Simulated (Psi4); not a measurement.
**SiH2Cl2 (SMILES Cl[SiH2]Cl) at PBE0/6-311+G(d,p)**

Wanted: energy and gradient of SiH2Cl2. 

Program for the calculation: Psi4 1.11.

3 further runs of the same task are left out: 3 that didn't finish.

**The experiment to reproduce.**

From NIST CCCBDB, for the gas: dipole moment 1.13 D.

The results are compared with them further down.

## Step 1: The system as given

SiH2Cl2 has 5 atoms, charge 0, and is taken as a singlet. SMILES: `Cl[SiH2]Cl`. Geometry: relaxed at PBE0-D4/def2-TZVP.

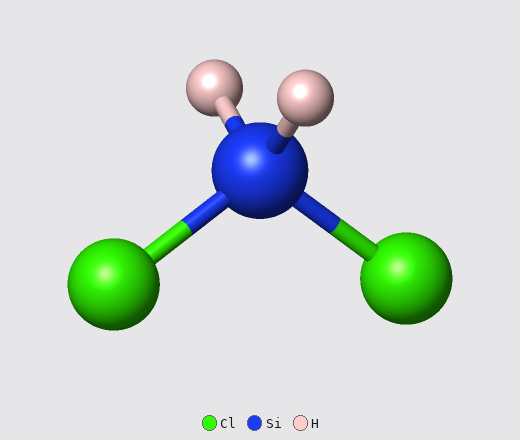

The structure, seen from a chosen angle (chlorine green, silicon blue, hydrogen pink).

## Step 2: Energy and gradient at PBE0/6-311+G(d,p)

File cl2h2si.dat:

```
memory 1.6 GB

molecule {
  Cl    -1.036100    -0.393400     1.609300
  Si     0.136800    -0.071700    -0.028900
  Cl    -0.799200     1.196800    -1.324000
  H      0.352000    -1.362200    -0.711200
  H      1.396500     0.556600     0.413400
  symmetry c1
  no_reorient
  no_com
}

set {
  basis 6-311+G**
  reference rks
  puream true
  e_convergence 1e-09
  d_convergence 1e-08
  scf_type pk
  dft_radial_points 99
  dft_spherical_points 590
}

energy_value, wavefunction = gradient('pbe0', return_wfn=True)
oeprop(wavefunction, 'DIPOLE', 'WIBERG_LOWDIN_INDICES', 'MAYER_INDICES', title='PBE0')
```

Run with:

```console
$ psi4 cl2h2si.dat cl2h2si.out -n 1
```

cl2h2si.out:

```text
[...]
  Running in c1 symmetry.
[...]
  Nuclear repulsion =  191.963420987880852
[...]
  Multiplicity = 1
[...]
  Nalpha       = 25
  Nbeta        = 25
[...]
    Number of basis functions: 102
[...]
   @RKS iter   1: -1210.74347503195304   -1.09654e-01   3.68211e-03 ADIIS/DIIS
[...]
   @RKS iter   9: -1210.78527470633617   -2.88765e-11   7.68107e-09 DIIS
[...]
    Orbital Energies [Eh]
    ---------------------
    Doubly Occupied:
       1A   -101.739797     2A   -101.739792     3A    -66.324482
       4A     -9.550665     5A     -9.550656     6A     -7.285255
       7A     -7.285248     8A     -7.279024     9A     -7.279017
      10A     -7.278689    11A     -7.278682    12A     -5.407371
      13A     -3.743663    14A     -3.741711    15A     -3.738979
      16A     -0.885092    17A     -0.859255    18A     -0.577147
      19A     -0.439251    20A     -0.434526    21A     -0.433410
      22A     -0.364551    23A     -0.359927    24A     -0.349647
      25A     -0.338201
[...]
  @RKS Final Energy: -1210.78527470633617
   => Energetics <=
    Nuclear Repulsion Energy =            191.9634209878808520
    One-Electron Energy =               -2055.4367838079883768
    Two-Electron Energy =                 711.4229362572726814
    DFT Exchange-Correlation Energy =     -58.7348481435012033
    Empirical Dispersion Energy =           0.0000000000000000
    VV10 Nonlocal Energy =                  0.0000000000000000
    Total Energy =                      -1210.7852747063359402
[...]
  -Total Gradient:
     Atom            X                  Y                   Z
    ------   -----------------  -----------------  -----------------
       1        0.001991352674     0.000777660174    -0.003178204627
       2       -0.003568416234     0.001616782596     0.000562497351
       3        0.001543825706    -0.002382187247     0.002627682926
       4        0.000343756124     0.000601250288     0.000349272848
       5       -0.000314578704    -0.000611685222    -0.000360583857
[...]
 Multipole Moments:
 ------------------------------------------------------------------------------------
     Multipole            Electronic (a.u.)      Nuclear  (a.u.)        Total (a.u.)
 ------------------------------------------------------------------------------------
 L = 1.  Multiply by 2.5417464519 to convert [e a0] to [Debye]
 Dipole X            :         52.6009167          -52.0362545            0.5646623
 Dipole Y            :        -22.6436663           22.3902310           -0.2534353
 Dipole Z            :         -7.9299631            7.8380171           -0.0919460
 Magnitude           :                                                    0.6257212
[...]
```

Wall time 15 s (1 thread of Intel Xeon Platinum 8375C at 2.90GHz (Ice Lake), shared host); peak memory 0.72 GiB.

## Step 3: What came out

Level: PBE0/6-311+G**.

| quantity | value |
| --- | --- |
| total energy | -1210.78527 Eh |
| dipole moment | 1.59 D |
| HOMO energy | -9.20 eV |
| LUMO energy | -0.37 eV |
| HOMO–LUMO gap | 8.83 eV |
| largest force on an atom | 0.204 eV/Å |

What this shows: Experiment gives 1.13 D for the dipole moment (NIST CCCBDB), so the computed value is 0.46 D (41 %) too high.
